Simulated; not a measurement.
# CH9GeNSi: trial inputs and their diagnosis

3 inputs were typed for CH9GeNSi. Each is run as it stands; the log then has to tell whether the result can be used.

Program: an electronic-structure code, Gaussian basis. Level of theory: the settings change from run to run. These are calculated values, not measurements.

## 1. The molecule

The structure was relaxed beforehand with PBE0-D4 in a triple-zeta def2 set.

13 atoms, charge 0, spin multiplicity 1.

Atoms are counted from 1 here; the program's logs count them from 0.

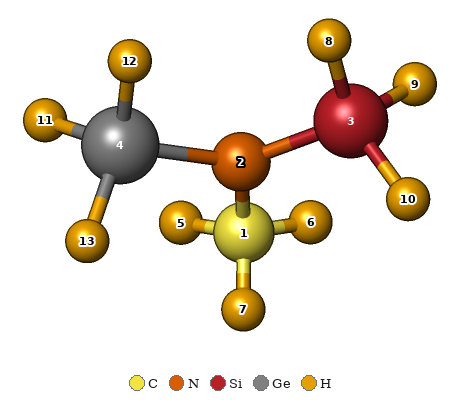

The geometry (carbon yellow, nitrogen orange, silicon red, germanium grey, hydrogen amber); atoms are numbered from 1 in the order of the file.

## 2. Attempt 1

File in.yaml:

```yaml
crystal:
  periodic: [false, false, false]
  atoms:
    - {symbol: C, position_ang: [-0.351677, 1.233404, -0.816074]}
    - {symbol: N, position_ang: [-0.119223, 0.076627, 0.037090]}
    - {symbol: Si, position_ang: [0.601392, 0.331553, 1.576206]}
    - {symbol: Ge, position_ang: [-0.275831, -1.566778, -0.776597]}
    - {symbol: H, position_ang: [-1.241134, 1.090527, -1.439502]}
    - {symbol: H, position_ang: [-0.529546, 2.128353, -0.210551]}
    - {symbol: H, position_ang: [0.492604, 1.449524, -1.483765]}
    - {symbol: H, position_ang: [0.570604, -0.952657, 2.321663]}
    - {symbol: H, position_ang: [-0.159936, 1.380546, 2.311864]}
    - {symbol: H, position_ang: [2.018266, 0.800651, 1.506475]}
    - {symbol: H, position_ang: [-1.658528, -1.614942, -1.454336]}
    - {symbol: H, position_ang: [-0.135497, -2.646224, 0.303154]}
    - {symbol: H, position_ang: [0.809007, -1.745285, -1.860728]}
basis:
  gaussian: {orbitals: pcseg-2, fitting: {mean_field: def2-universal-jkfit}}
total_charge: -1
magnetization: {spin_polarized: true, initial_magnetization: 1}
hamiltonian: {xc: {name: HF}}
correlation: {method: mp2, frozen_orbitals: {C: 0}}
scf: {lower_state_search: off}
output: {forces: true}
```

The run is started by

```sh
$ dft run in.yaml --threads 4 --pin off --events-out ev --progress --plain --max-ram 10444MiB
```

Log:

```text
Functional definition: HF
  name "HF"
  cite "Fock, Z. Phys. 61, 126 (1930) doi:10.1007/BF01340294"
  parent pbe
  exchange = exact_x
  correlation = 0
these checks for a lower state are left out or cut short: starts, cluster_reference, orbital_swaps, neighbouring_geometries, increment
Error: "frozen_orbitals" has no count for N
```

Wall time 0.2 s (4 threads of AMD EPYC, shared host).

Diagnosis: The program refused the input. Frozen orbitals are typed for one element alone, and the program wants a count for each. It also asks for charge -1 and multiplicity 2, another species or state than the molecule above. Cure: leave frozen_orbitals out, or give every element a count that its core really has, and set charge and spin to those of the species named.

## 3. Attempt 2

File in.yaml:

```yaml
crystal:
  periodic: [false, false, false]
  atoms:
    - {symbol: C, position_ang: [-0.223873, 1.314151, -0.815281]}
    - {symbol: N, position_ang: [-0.112531, 0.004020, -0.038566]}
    - {symbol: Si, position_ang: [0.615234, 0.284997, 1.642371]}
    - {symbol: Ge, position_ang: [-0.233734, -1.512036, -0.740595]}
    - {symbol: H, position_ang: [-1.389575, 0.974150, -1.482589]}
    - {symbol: H, position_ang: [-0.487587, 2.168260, -0.321173]}
    - {symbol: H, position_ang: [0.548844, 1.578166, -1.424203]}
    - {symbol: H, position_ang: [0.649827, -1.053084, 2.401967]}
    - {symbol: H, position_ang: [-0.039793, 1.439626, 2.491270]}
    - {symbol: H, position_ang: [2.215834, 0.876413, 1.578157]}
    - {symbol: H, position_ang: [-1.918451, -1.576862, -1.457953]}
    - {symbol: H, position_ang: [0.030930, -2.778460, 0.361424]}
    - {symbol: H, position_ang: [1.016378, -1.670036, -2.039343]}
basis:
  gaussian: {orbitals: def2-TZVPD, final_grid: {core_spheres: 20, valence_spheres: 16, degree: 47}}
hamiltonian: {xc: {name: SVWN5}}
relax: {f_tol: 0.001, max_steps: 1}
output: {forces: true}
```

Same command.

Log:

```text
Functional definition: SVWN5
  name "SVWN5"
  cite "Dirac, Proc. Camb. Phil. Soc. 26, 376 (1930) doi:10.1017/S0305004100016108"
  cite "Slater, Phys. Rev. 81, 385 (1951) doi:10.1103/PhysRev.81.385"
  cite "Vosko, Wilk & Nusair, Can. J. Phys. 58, 1200 (1980) doi:10.1139/p80-159"
  exchange = slater_x
  correlation = vwn5_c
1460 factors; their error is unknown
mean field evaluation 1: about -66913.8144 eV, gradient 8.1e1 eV
mean field evaluation 2: about -66824.0286 eV, gradient 1.8e2 eV
mean field evaluation 4: about -66926.1217 eV, gradient 2.1e1 eV
mean field evaluation 8: about -66926.9225 eV, gradient 1.4e-1 eV
mean field evaluation 16: about -66926.8946 eV, gradient 3.7e-3 eV
mean field -66926.89460936 eV, -2459.5180122154 hartree, gradient 5.8e-5 eV, S^2 0.000000; 0 other end points of the search recorded, 0 dependent functions left out
the calculation of the forces begins
reference -66926.89466408 eV, -2459.5180142263 hartree; 34, 34 occupied and 218, 218 virtual orbitals, 1460 factors
relax step   1: F+E_penalty+E_count = -66926.89460936 eV  Δ(F+E_penalty+E_count) = +0.000e0 eV  max|allowed force component| = 6.796e0 eV/Å  Δτ_max = 0.0000 Å  (31 SCF iters, accepted)
Error: geometry relaxation did not converge after 1 steps: max|allowed force component| = 6.80e0 eV/Å (threshold 1.0e-3). Raise `relax.max_steps` over both its present limit and 1, loosen `relax.f_tol`, or start from a geometry closer to equilibrium. Where this run's directory can be resumed (`checkpoint.write`), a resume goes on for up to `relax.max_steps` more
```

Wall time 7.5 s (4 threads of AMD EPYC, shared host).

Diagnosis: The run did not converge. The relaxation is allowed too few steps for its threshold. The start was also shaken off the relaxed geometry, so there is far to go. Its coordinates are also moved off the relaxed structure. Fix: raise relax.max_steps.

## 4. Attempt 3

File in.yaml:

```yaml
crystal:
  periodic: [false, false, false]
  atoms:
    - {symbol: C, position_ang: [-0.351677, 1.233404, -0.816074]}
    - {symbol: N, position_ang: [-0.119223, 0.076627, 0.037090]}
    - {symbol: Si, position_ang: [0.601392, 0.331553, 1.576206]}
    - {symbol: Ge, position_ang: [-0.275831, -1.566778, -0.776597]}
    - {symbol: H, position_ang: [-1.241134, 1.090527, -1.439502]}
    - {symbol: H, position_ang: [-0.529546, 2.128353, -0.210551]}
    - {symbol: H, position_ang: [0.492604, 1.449524, -1.483765]}
    - {symbol: H, position_ang: [0.570604, -0.952657, 2.321663]}
    - {symbol: H, position_ang: [-0.159936, 1.380546, 2.311864]}
    - {symbol: H, position_ang: [2.018266, 0.800651, 1.506475]}
    - {symbol: H, position_ang: [-1.658528, -1.614942, -1.454336]}
    - {symbol: H, position_ang: [-0.135497, -2.646224, 0.303154]}
    - {symbol: H, position_ang: [0.809007, -1.745285, -1.860728]}
basis:
  gaussian: {orbitals: cc-pVTZ-PP}
total_charge: -1
magnetization: {spin_polarized: true, initial_magnetization: 1}
hamiltonian: {xc: {name: SPW92}}
accuracy: high
```

The command is unchanged.

Log:

```text
Functional definition: SPW92
  name "SPW92"
  cite "Dirac, Proc. Camb. Phil. Soc. 26, 376 (1930) doi:10.1017/S0305004100016108"
  cite "Slater, Phys. Rev. 81, 385 (1951) doi:10.1103/PhysRev.81.385"
  cite "Perdew & Wang, Phys. Rev. B 45, 13244 (1992) doi:10.1103/PhysRevB.45.13244"
  exchange = slater_x
  correlation = pw_c
Error: <dir> the basis set cc-pVTZ-PP has no functions for C
```

Run time: 0.1 s. Hardware: 4 threads of AMD EPYC, shared host.

Diagnosis: Refused before any calculation. The basis set is misnamed or doesn't suit the job. It also asks for charge -1 and multiplicity 2, another species or state than the molecule above. Fix: name an orbital basis set that the library holds for every element here, and set charge and spin to those of the species named.

## 5. Summary

| attempt | level | ended | cause | time |
| --- | --- | --- | --- | --- |
| 1 | MP2/pcseg-2 | refused | frozen orbitals are typed for one element alone, and the program wants a count for each | 0.2 s |
| 2 | SVWN5/def2-TZVPD | not converged | the relaxation is allowed too few steps for its threshold | 7.5 s |
| 3 | SPW92/cc-pVTZ-PP | refused | the basis set is misnamed or doesn't suit the job | 0.1 s |

**Reading.** 2 refused, 1 not converged. A refusal costs next to no computing time.
